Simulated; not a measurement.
W$_{4}$O: geometry relaxation (part 1 of 2)

W$_{4}$O (slab, 5 atoms in the cell), computed with DFT PBE, scalar-relativistic, plane waves, PAW, PAW set soft_1, no spin polarisation.

The structure derives from an entry of the Crystallography Open Database. The input holds or restrains some coordinates. Forces given for the steps count only the free coordinates. Figures and captions count atoms from 1; the log counts them from 0 in places.

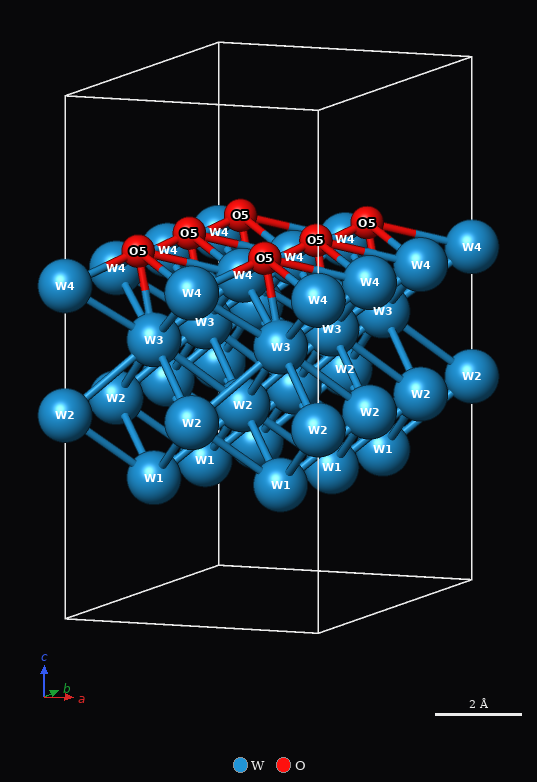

Figure 1. The starting structure (ball-and-stick view of the 2 × 3 repeat of the cell, with the vacuum cut short, seen slightly off an axis; atoms are numbered from 1 in the order of the input). An atom can appear more than once, as a periodic image.

Input file:
```yaml
crystal:
  lattice:
    - [3.1836991688, 0.0, 0.0]
    - [0.0, 3.1836991688, 0.0]
    - [0.0, 0.0, 20.1425775749]
  atoms:
    - { symbol: W, position: [0.5, 0.5, 0.1985843165] }
    - { symbol: W, position: [0.0, 0.0, 0.2776134069] }
    - { symbol: W, position: [0.5, 0.5, 0.35994518] }
    - { symbol: W, position: [0.0, 0.0, 0.4290700901] }
    - { symbol: O, position: [0.375, 0.5, 0.4625150017] }
basis:
  ecutwfc: 420
kpoints:
  mp_grid: { grid: [8, 8, 1] }
hamiltonian:
  xc: pbe
  pseudopotentials: { kind: paw, paw: { folder: soft_1 } }
scf:
  occupations: { method: gaussian, width: 0.1 }
output:
  forces: true
  eigenvalues: true
  write_density: true
  write_potential: true
  elf: true
  volumetric_format: npy
relax:
  adjacent_minimum: "off"
  f_tol: 0.025
  max_steps: 16
  constraints: [{ sites: [0, 1, 2, 3] }, { sites: [4], fix: xy }]
efield:
  axis: 3
  dipole_correction: true
  ramp_width: 0.04
```

Machine: 1 thread of Arm Neoverse V2, 24 GiB of memory available, shared host.

Launched with:
```bash
dft run input.yaml --threads 1 --pin off --max-ram 3072MiB --backend cpu --events-out ev --progress --plain --runs-dir out
```

Log:
```
Engine: dft, aarch64-unknown-linux-gnu
Pseudopotentials: kind: paw
Pseudopotential: W, paw, valence charge 14, recommended cutoff 420 eV (normal), [file]
Pseudopotential: O, paw, valence charge 6, recommended cutoff 420 eV (normal), [file]
Functional definition: PBE
  parameter kappa = 0.804
  parameter beta = 0.06672455060314922
  exchange = pbe_x(kappa = kappa, mu = beta*pi^2/3)
  correlation = pbe_c(beta = beta)
Crystal: 5 atoms, lattice volume = 204.164 Å³
Basis set: ecut = 420 eV, 4027 PW (Γ), exchange–correlation on 48×48×270 points (8 copies of the dense FFT grid, shifted against one another)
Bands: 38, of which v1, the nominal top of the filled ones, is band 31 counted from 1 (30 counted from 0)
Symmetry: 2 space group operations
Space group: Pm (ITA 6), of the structure as read, at distance tolerance 5.9e-5 Å
k-points: 25 of 64 (time reversal used)
Non-local potential: W, projectors of the file, l = 0: 3, l = 1: 2, l = 2: 2, l = 3: 1
Non-local potential: O, projectors of the file, l = 0: 2, l = 1: 2, l = 2: 1
PAW form: soft (Blöchl's): semilocal exchange-correlation on the pseudo side does not see the compensation charge
PAW one-centre angular grid: W, 590 points (default); XC on 64 Gauss nodes
PAW one-centre angular grid: O, 110 points (default); XC on 64 Gauss nodes
Initial density: superposition of atomic densities (neutral atoms: chi_scale 0, normalization atom)
Initial wavefunctions: pseudopotential atomic-orbital guess
Functional: x = pbe(κ = 0.804, μ = 0.2195149727645171), c = pbe(β = 0.06672455060314922)
SCF iter   1: F=—  HF=-42109.604599 eV  |F-HF|=—  |Δ(HF+E_count)|=         —  Δρ=6.26e-2  dr2=2.54e1  ethr=3.10e-3  p=-0.000 e·Å  D=-1.20e-7 V/Å  ΔV_dip=0.00 eV  dr2_dipole=8.17e-1  V_vac-E_F(+/−)=6.69/6.69 eV  ⟨swp⟩=8.4  Hψ=4691  notcnv=0
efield: sawtooth ramp at fractional position 0.8105 (placed from the atoms, in the widest stretch of the axis that holds none; the zero of the levels goes with the place), width 0.0400; the density the first Hamiltonian is built on has a dipole p = -0.000 e·Å; the dipole correction subtracts the counter field D = -1.20e-7 V/Å, which shifts the + side's vacuum level by +0.00 eV against the − side's; the planar-averaged density in the ramp window peaks in size at 3.2e-7 e/Å³
preconditioner: auto → LDOS  [metal: Δε(μ)=0.039 eV  Ē_g=5.792 eV  σ=0.100 eV  W_gap=0.21  n_scr=42 (ndim 8)  ℏωp=13.8 eV  f_vac=0.564  D(μ)=4.29/eV (n_scr^D=12)  β→1.0]
SCF iter   2: F=—  HF=-42107.882315 eV  |F-HF|=—  |Δ(HF+E_count)|=    1.72e0  Δρ=4.52e-2  dr2=2.31e1  ethr=3.10e-3  p=0.004 e·Å  D=3.38e-3 V/Å  ΔV_dip=-0.07 eV  dr2_dipole=9.91e-1  V_vac-E_F(+/−)=2.14/2.21 eV  ⟨swp⟩=4.2  Hψ=2592  notcnv=0  defer=42
SCF iter   3: F=—  HF=-42106.015240 eV  |F-HF|=—  |Δ(HF+E_count)|=    1.87e0  Δρ=1.36e-2  dr2=6.63e-1  ethr=3.10e-3  p=0.015 e·Å  D=1.34e-2 V/Å  ΔV_dip=-0.27 eV  dr2_dipole=2.06e-3  V_vac-E_F(+/−)=4.22/4.49 eV  ⟨swp⟩=4.1  Hψ=2340  notcnv=0  defer=33
SCF iter   4: F=—  HF=-42105.933350 eV  |F-HF|=—  |Δ(HF+E_count)|=   8.19e-2  Δρ=5.39e-3  dr2=8.99e-2  ethr=1.07e-3  p=0.029 e·Å  D=2.54e-2 V/Å  ΔV_dip=-0.51 eV  dr2_dipole=3.41e-3  V_vac-E_F(+/−)=3.59/4.10 eV  ⟨swp⟩=2.5  Hψ=1574  notcnv=0  defer=31
SCF iter   5: F=—  HF=-42105.925774 eV  |F-HF|=—  |Δ(HF+E_count)|=   7.58e-3  Δρ=2.32e-3  dr2=2.41e-2  ethr=1.45e-4  p=0.031 e·Å  D=2.73e-2 V/Å  ΔV_dip=-0.55 eV  dr2_dipole=2.17e-3  V_vac-E_F(+/−)=3.55/4.10 eV  ⟨swp⟩=2.0  Hψ=1367  notcnv=0  defer=31
SCF iter   6: F=—  HF=-42105.923971 eV  |F-HF|=—  |Δ(HF+E_count)|=   1.80e-3  Δρ=9.18e-4  dr2=5.32e-3  ethr=3.89e-5  p=0.032 e·Å  D=2.85e-2 V/Å  ΔV_dip=-0.57 eV  dr2_dipole=1.57e-4  V_vac-E_F(+/−)=3.57/4.15 eV  ⟨swp⟩=2.1  Hψ=1294  notcnv=0  defer=31
SCF iter   7: F=—  HF=-42105.923648 eV  |F-HF|=—  |Δ(HF+E_count)|=   3.22e-4  Δρ=3.18e-4  dr2=3.17e-4  ethr=8.58e-6  p=0.031 e·Å  D=2.75e-2 V/Å  ΔV_dip=-0.55 eV  dr2_dipole=1.14e-7  V_vac-E_F(+/−)=3.63/4.18 eV  ⟨swp⟩=2.2  Hψ=1309  notcnv=0  defer=31
SCF iter   8: F=—  HF=-42105.923645 eV  |F-HF|=—  |Δ(HF+E_count)|=   3.71e-6  Δρ=7.83e-5  dr2=3.04e-5  ethr=5.12e-7  p=0.031 e·Å  D=2.73e-2 V/Å  ΔV_dip=-0.55 eV  dr2_dipole=8.20e-7  V_vac-E_F(+/−)=3.64/4.19 eV  ⟨swp⟩=2.8  Hψ=1447  notcnv=0  defer=31
SCF iter   9: F=-42105.923648 eV  HF=-42105.923648 eV  |F-HF|=1.29e-7  |Δ(HF+E_count)|=   3.25e-6  Δρ=2.54e-5  dr2=2.41e-6  ethr=2.52e-8  p=0.031 e·Å  D=2.72e-2 V/Å  ΔV_dip=-0.55 eV  dr2_dipole=1.82e-7  V_vac-E_F(+/−)=3.65/4.19 eV  ⟨swp⟩=21.3  Hψ=10361  notcnv=0
SCF 1 converged in 9 iterations: F = -42105.923648 eV  dr2 = 2.41e-6
  Residual-converged pass: ⟨swp⟩=1.0  Hψ=1050  notcnv=0  max |occ|·‖R‖ = 7.0e-9 eV (tolerance 1.0e-8 eV)  dr2=2.41e-6  dr2_onsite=1.44e-8  max |Δocc| = 1.8e-10
  greatest PAW one-centre occupation: 0.999 electrons in one spin orbital (limit 2), on the W atom at site 1 (counted from 0), in its partial waves of l = 0
relax step   1: F+E_penalty+E_count = -42105.92364807 eV  Δ(F+E_penalty+E_count) = +0.000e0 eV  max|allowed force component| = 1.810e0 eV/Å  Δτ_max = 0.0000 Å  (9 SCF iters, dr2 threshold 1.56e-5 eV, accepted)
Initial density: handed on by an earlier stage of this run
Initial wavefunctions: those handed on with the density
iter 1 solved again at ethr=9.75e-5 eV; its pass at ethr=3.10e-3 eV (dr2=6.05e-2 eV) is discarded
SCF iter   1: F=—  HF=-42106.068078 eV  |F-HF|=—  |Δ(HF+E_count)|=         —  Δρ=5.40e-3  dr2=6.11e-2  ethr=9.75e-5  p=0.031 e·Å  D=2.72e-2 V/Å  ΔV_dip=-0.55 eV  dr2_dipole=8.90e-3  V_vac-E_F(+/−)=3.64/4.19 eV  ⟨swp⟩=2.0  Hψ=3497  notcnv=0  defer=33
efield: sawtooth ramp at fractional position 0.8105 (handed on by an earlier solve), width 0.0400; the density the first Hamiltonian is built on has a dipole p = 0.031 e·Å; the dipole correction subtracts the counter field D = 2.72e-2 V/Å, which shifts the + side's vacuum level by -0.55 eV against the − side's; the planar-averaged density in the ramp window peaks in size at 2.0e-6 e/Å³
preconditioner: auto → LDOS  [metal: Δε(μ)=0.034 eV  Ē_g=6.097 eV  σ=0.100 eV  W_gap=0.19  n_scr=42 (ndim 8)  ℏωp=14.2 eV  f_vac=0.571  D(μ)=4.20/eV (n_scr^D=12)  β→1.0]
SCF iter   2: F=—  HF=-42106.051092 eV  |F-HF|=—  |Δ(HF+E_count)|=   1.70e-2  Δρ=2.33e-3  dr2=1.68e-2  ethr=9.75e-5  p=0.005 e·Å  D=4.12e-3 V/Å  ΔV_dip=-0.08 eV  dr2_dipole=2.81e-3  V_vac-E_F(+/−)=4.09/4.17 eV  ⟨swp⟩=2.7  Hψ=1554  notcnv=0  defer=33
SCF iter   3: F=—  HF=-42106.048643 eV  |F-HF|=—  |Δ(HF+E_count)|=   2.45e-3  Δρ=4.44e-4  dr2=1.11e-3  ethr=2.71e-5  p=0.009 e·Å  D=7.93e-3 V/Å  ΔV_dip=-0.16 eV  dr2_dipole=1.92e-4  V_vac-E_F(+/−)=4.01/4.17 eV  ⟨swp⟩=2.1  Hψ=1347  notcnv=0  defer=34
SCF iter   4: F=—  HF=-42106.048511 eV  |F-HF|=—  |Δ(HF+E_count)|=   1.31e-4  Δρ=1.64e-4  dr2=9.41e-5  ethr=1.80e-6  p=0.007 e·Å  D=6.60e-3 V/Å  ΔV_dip=-0.13 eV  dr2_dipole=7.67e-7  V_vac-E_F(+/−)=4.04/4.17 eV  ⟨swp⟩=2.7  Hψ=1665  notcnv=0  defer=34
SCF iter   5: F=-42106.048503 eV  HF=-42106.048509 eV  |F-HF|=6.30e-6  |Δ(HF+E_count)|=   2.24e-6  Δρ=6.62e-5  dr2=1.31e-5  ethr=1.52e-7  p=0.007 e·Å  D=6.27e-3 V/Å  ΔV_dip=-0.13 eV  dr2_dipole=1.14e-7  V_vac-E_F(+/−)=4.04/4.17 eV  ⟨swp⟩=20.3  Hψ=10826  notcnv=0
SCF 2 converged in 5 iterations: F = -42106.048503 eV  dr2 = 1.31e-5
relax step   2: F+E_penalty+E_count = -42106.04850293 eV  Δ(F+E_penalty+E_count) = -1.249e-1 eV  max|allowed force component| = 7.281e-1 eV/Å  Δτ_max = 0.0998 Å  (5 SCF iters, dr2 threshold 1.00e-4 eV, accepted)
SCF iter   1: F=—  HF=-42106.093013 eV  |F-HF|=—  |Δ(HF+E_count)|=         —  Δρ=5.10e-3  dr2=1.12e-1  ethr=9.38e-4  p=0.007 e·Å  D=6.27e-3 V/Å  ΔV_dip=-0.13 eV  dr2_dipole=5.06e-2  V_vac-E_F(+/−)=4.08/4.21 eV  ⟨swp⟩=3.9  Hψ=2104  notcnv=0  defer=35
efield: sawtooth ramp at fractional position 0.8105 (handed on by an earlier solve), width 0.0400; the density the first Hamiltonian is built on has a dipole p = 0.007 e·Å; the dipole correction subtracts the counter field D = 6.27e-3 V/Å, which shifts the + side's vacuum level by -0.13 eV against the − side's; the planar-averaged density in the ramp window peaks in size at 2.4e-6 e/Å³
preconditioner: auto → LDOS  [metal: Δε(μ)=0.045 eV  Ē_g=5.979 eV  σ=0.100 eV  W_gap=0.24  n_scr=42 (ndim 8)  ℏωp=14.2 eV  f_vac=0.569  D(μ)=3.97/eV (n_scr^D=12)  β→1.0]
SCF iter   2: F=—  HF=-42106.076268 eV  |F-HF|=—  |Δ(HF+E_count)|=   1.67e-2  Δρ=2.67e-3  dr2=1.79e-2  ethr=1.81e-4  p=-0.022 e·Å  D=-1.97e-2 V/Å  ΔV_dip=0.40 eV  dr2_dipole=2.43e-3  V_vac-E_F(+/−)=4.55/4.15 eV  ⟨swp⟩=2.1  Hψ=1654  notcnv=0  defer=36
SCF iter   3: F=—  HF=-42106.073839 eV  |F-HF|=—  |Δ(HF+E_count)|=   2.43e-3  Δρ=5.22e-4  dr2=3.27e-3  ethr=2.89e-5  p=-0.017 e·Å  D=-1.54e-2 V/Å  ΔV_dip=0.31 eV  dr2_dipole=1.06e-3  V_vac-E_F(+/−)=4.47/4.15 eV  ⟨swp⟩=2.6  Hψ=1400  notcnv=0  defer=36
SCF iter   4: F=—  HF=-42106.073542 eV  |F-HF|=—  |Δ(HF+E_count)|=   2.97e-4  Δρ=1.89e-4  dr2=1.51e-4  ethr=5.28e-6  p=-0.020 e·Å  D=-1.74e-2 V/Å  ΔV_dip=0.35 eV  dr2_dipole=2.63e-5  V_vac-E_F(+/−)=4.50/4.15 eV  ⟨swp⟩=2.2  Hψ=1343  notcnv=0  defer=36
SCF iter   5: F=-42106.073494 eV  HF=-42106.073516 eV  |F-HF|=2.19e-5  |Δ(HF+E_count)|=   2.66e-5  Δρ=7.28e-5  dr2=3.05e-5  ethr=5.34e-8  p=-0.020 e·Å  D=-1.82e-2 V/Å  ΔV_dip=0.37 eV  dr2_dipole=1.24e-6  V_vac-E_F(+/−)=4.51/4.15 eV  ⟨swp⟩=19.6  Hψ=10498  notcnv=0
SCF 3 converged in 5 iterations: F = -42106.073494 eV  dr2 = 3.05e-5
relax step   3: F+E_penalty+E_count = -42106.07349361 eV  Δ(F+E_penalty+E_count) = -2.499e-2 eV  max|allowed force component| = 1.973e-1 eV/Å  Δτ_max = 0.0974 Å  (5 SCF iters, dr2 threshold 3.31e-5 eV, accepted)
SCF iter   1: F=—  HF=-42106.076689 eV  |F-HF|=—  |Δ(HF+E_count)|=         —  Δρ=1.31e-3  dr2=9.05e-3  ethr=1.06e-4  p=-0.020 e·Å  D=-1.82e-2 V/Å  ΔV_dip=0.37 eV  dr2_dipole=4.24e-3  V_vac-E_F(+/−)=4.50/4.14 eV  ⟨swp⟩=2.0  Hψ=1821  notcnv=0  defer=24
efield: sawtooth ramp at fractional position 0.8105 (handed on by an earlier solve), width 0.0400; the density the first Hamiltonian is built on has a dipole p = -0.020 e·Å; the dipole correction subtracts the counter field D = -1.82e-2 V/Å, which shifts the + side's vacuum level by +0.37 eV against the − side's; the planar-averaged density in the ramp window peaks in size at 2.5e-6 e/Å³
preconditioner: auto → LDOS  [metal: Δε(μ)=0.043 eV  Ē_g=5.993 eV  σ=0.100 eV  W_gap=0.23  n_scr=42 (ndim 8)  ℏωp=14.2 eV  f_vac=0.569  D(μ)=3.86/eV (n_scr^D=10)  β→1.0]
SCF iter   2: F=—  HF=-42106.075768 eV  |F-HF|=—  |Δ(HF+E_count)|=   9.21e-4  Δρ=6.07e-4  dr2=2.28e-3  ethr=1.46e-5  p=-0.013 e·Å  D=-1.13e-2 V/Å  ΔV_dip=0.23 eV  dr2_dipole=8.24e-4  V_vac-E_F(+/−)=4.38/4.15 eV  ⟨swp⟩=2.0  Hψ=1503  notcnv=0  defer=25
SCF iter   3: F=—  HF=-42106.075710 eV  |F-HF|=—  |Δ(HF+E_count)|=   5.79e-5  Δρ=1.33e-4  dr2=1.58e-4  ethr=3.68e-6  p=-0.015 e·Å  D=-1.30e-2 V/Å  ΔV_dip=0.26 eV  dr2_dipole=5.32e-5  V_vac-E_F(+/−)=4.41/4.15 eV  ⟨swp⟩=2.0  Hψ=1305  notcnv=0  defer=25
SCF iter   4: F=—  HF=-42106.075693 eV  |F-HF|=—  |Δ(HF+E_count)|=   1.74e-5  Δρ=3.40e-5  dr2=4.35e-6  ethr=2.55e-7  p=-0.014 e·Å  D=-1.25e-2 V/Å  ΔV_dip=0.25 eV  dr2_dipole=6.82e-8  V_vac-E_F(+/−)=4.40/4.15 eV  ⟨swp⟩=2.7  Hψ=1516  notcnv=0  defer=25
SCF iter   5: F=-42106.075692 eV  HF=-42106.075692 eV  |F-HF|=6.26e-8  |Δ(HF+E_count)|=   2.05e-7  Δρ=1.12e-5  dr2=4.04e-7  ethr=4.61e-9  p=-0.014 e·Å  D=-1.24e-2 V/Å  ΔV_dip=0.25 eV  dr2_dipole=7.93e-10  V_vac-E_F(+/−)=4.40/4.15 eV  ⟨swp⟩=18.4  Hψ=9201  notcnv=0
SCF 4 converged in 5 iterations: F = -42106.075692 eV  dr2 = 4.04e-7
relax step   4: F+E_penalty+E_count = -42106.07569243 eV  Δ(F+E_penalty+E_count) = -2.199e-3 eV  max|allowed force component| = 1.604e-2 eV/Å  Δτ_max = 0.0236 Å  (5 SCF iters, dr2 threshold 2.86e-6 eV, accepted)
iter 1 solved again at ethr=6.17e-10 eV; its pass at ethr=3.10e-3 eV (dr2=3.83e-7 eV) is discarded
SCF iter   1: F=—  HF=-42106.075701 eV  |F-HF|=—  |Δ(HF+E_count)|=         —  Δρ=1.11e-5  dr2=3.86e-7  ethr=6.17e-10  p=-0.014 e·Å  D=-1.24e-2 V/Å  ΔV_dip=0.25 eV  dr2_dipole=1.02e-9  V_vac-E_F(+/−)=4.40/4.15 eV  ⟨swp⟩=1.0  Hψ=2500  notcnv=0
efield: sawtooth ramp at fractional position 0.8105 (handed on by an earlier solve), width 0.0400; the density the first Hamiltonian is built on has a dipole p = -0.014 e·Å; the dipole correction subtracts the counter field D = -1.24e-2 V/Å, which shifts the + side's vacuum level by +0.25 eV against the − side's; the planar-averaged density in the ramp window peaks in size at 2.8e-6 e/Å³
preconditioner: auto → LDOS  [metal: Δε(μ)=0.044 eV  Ē_g=5.994 eV  σ=0.100 eV  W_gap=0.24  n_scr=42 (ndim 8)  ℏωp=14.2 eV  f_vac=0.569  D(μ)=3.90/eV (n_scr^D=10)  β→1.0]
SCF iter   2: F=—  HF=-42106.075693 eV  |F-HF|=—  |Δ(HF+E_count)|=   8.59e-6  Δρ=7.00e-6  dr2=2.53e-7  ethr=6.17e-10  p=-0.014 e·Å  D=-1.24e-2 V/Å  ΔV_dip=0.25 eV  dr2_dipole=1.84e-8  V_vac-E_F(+/−)=4.40/4.15 eV  ⟨swp⟩=2.0  Hψ=1588  notcnv=0
SCF iter   3: F=-42106.075693 eV  HF=-42106.075693 eV  |F-HF|=4.62e-9  |Δ(HF+E_count)|=   2.71e-8  Δρ=2.65e-6  dr2=3.26e-8  ethr=1.61e-10  p=-0.014 e·Å  D=-1.24e-2 V/Å  ΔV_dip=0.25 eV  dr2_dipole=5.49e-10  V_vac-E_F(+/−)=4.40/4.15 eV  ⟨swp⟩=9.2  Hψ=7621  notcnv=0
SCF 5 converged in 3 iterations: F = -42106.075693 eV  dr2 = 3.26e-8
relax step   5: F+E_penalty+E_count = -42106.07569267 eV  Δ(F+E_penalty+E_count) = -2.342e-7 eV  max|allowed force component| = 1.601e-2 eV/Å  Δτ_max = 0.0000 Å  (3 SCF iters, accepted)
```

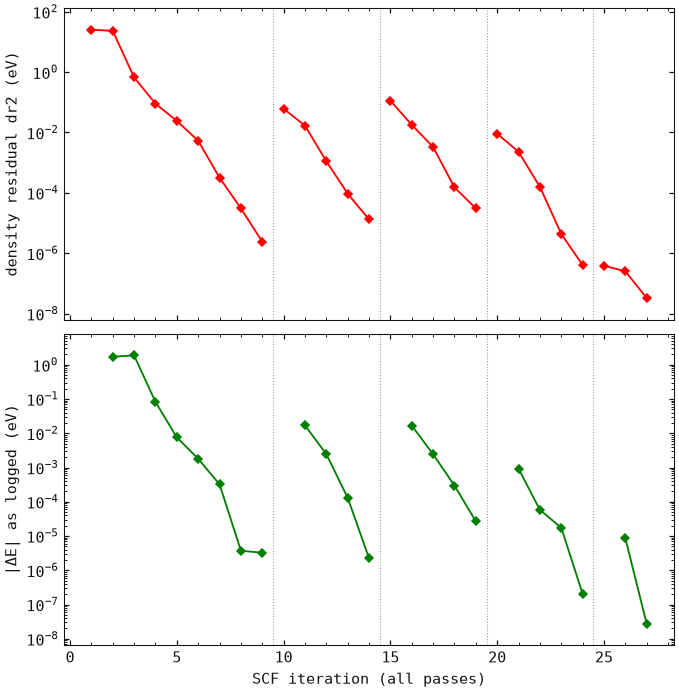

Figure 2. Convergence of the self-consistent field: density residual dr2 and size of the energy change against the SCF iteration. The dotted lines part the SCF passes of the relaxation: geometry steps, rejected trials and re-solves on a re-selected basis. The 5 passes take 3 to 9 iterations each, 27 in all.

Timing: the PBE relaxation behind this (5 atoms in its input) needed 74 s (wall time) on one thread of Arm Neoverse V2. The machine was shared, so the time is rough. The program was a development build.
